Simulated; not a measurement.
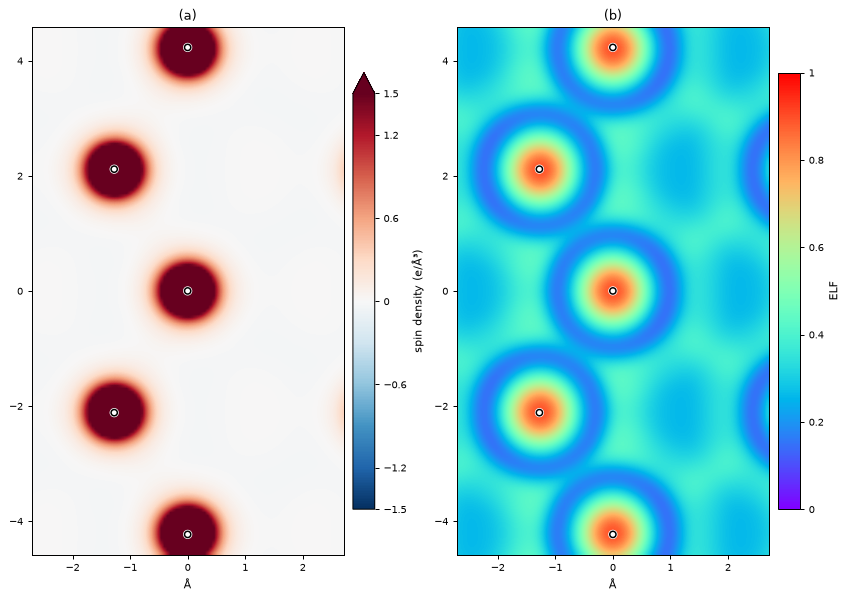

The picture shows: Fe. (a) spin density (up minus down); (b) electron localisation function on the (100) plane of the cell of the magnetic structure. Circles mark the nuclei in the plane (Fe).

Space group P-1; a structure from a database of computed crystals, not necessarily the ambient phase; changed on purpose from its base cell (zz strain of -1 %, PAW files); spin-polarised.

All numbers below come from an electronic-structure code, DFT, PBE, PAW with the program's default frozen-core files, scalar-relativistic.

The density is the valence pseudo-density of a PAW calculation; it isn't the true density close to the nuclei.

```cif
data_structure
_symmetry_space_group_name_H-M 'P 1'
_symmetry_Int_Tables_number 1
_cell_length_a 2.4154
_cell_length_b 4.7174
_cell_length_c 4.2304
_cell_angle_alpha 90.002
_cell_angle_beta 89.902
_cell_angle_gamma 90.156
_cell_volume 48.20
loop_
_atom_site_label
_atom_site_type_symbol
_atom_site_fract_x
_atom_site_fract_y
_atom_site_fract_z
_atom_site_occupancy
Fe1 Fe 0.00000 0.13700 0.75000 1
Fe2 Fe 0.50000 0.63700 0.75000 1
Fe3 Fe 0.00348 0.86648 0.25000 1
Fe4 Fe 0.50348 0.36648 0.25000 1
```

Question: Describe what can be read from this map.

Answer: The section cuts through Fe sites.
Fe–Fe (2.47 Å): the ELF is about 0.25 at the midpoint (no localised pair shows between them).
The features right at Fe lie inside the PAW spheres, where the map follows smoothed inner orbitals and isn't to be read closely.
The spin density sits on Fe: +2.5 μB (×4) in one cell of 4 atoms: parallel moments (a ferromagnetic arrangement) in this solution. The cell of the calculation (2 atoms) carries 5.0 μB of net spin moment.

Question: Does the calculation give a band gap?

Answer: It is gapless in this calculation (a metal or semimetal).

The run behind this (2 atoms in its input) took 2.5 min of wall time on one thread of Arm Neoverse V1, with a peak memory of 1.4 GiB. Launch command: `dft run input.yaml --threads 1 --pin off --max-ram 3072MiB --backend cpu --events-out ev --progress --plain --runs-dir out`. The host was shared, so the time is rough. The program was a development build.
